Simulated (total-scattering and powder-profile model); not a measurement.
# G(r) of InAg₃ with X-rays and with neutrons

InAg₃ in the hexagonal space group P6̄m2, a = 3.086 Å and c = 9.473 Å (computed by DFT). Both functions were computed from this structure, cut at Q = 30 Å⁻¹.

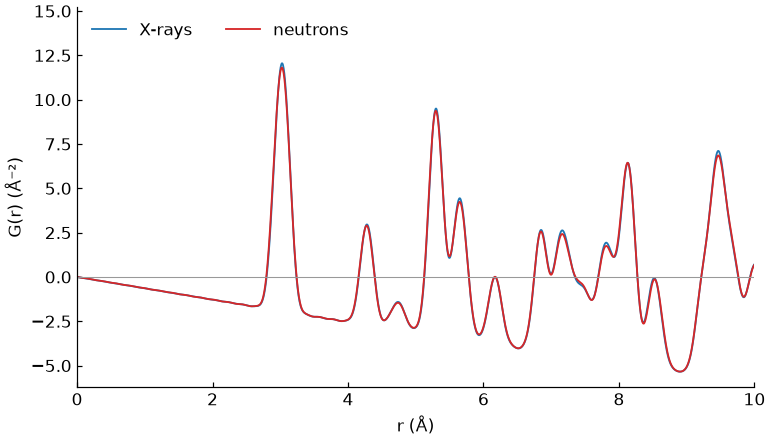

Every pair of atoms contributes at the same distance to both curves, but not with the same weight, since it counts by the product of what both atoms scatter. In–In pairs, nearest at 3.09 Å, have a weight of 1.06 with X-rays and 0.55 with neutrons (1 would be a pair of average scatterers). X-rays weigh atoms by their electrons (In 49 and Ag 47), neutrons by nuclear scattering lengths (In 4.1 fm and Ag 5.9 fm). The run says nothing on whether this crystal structure is the stable one.
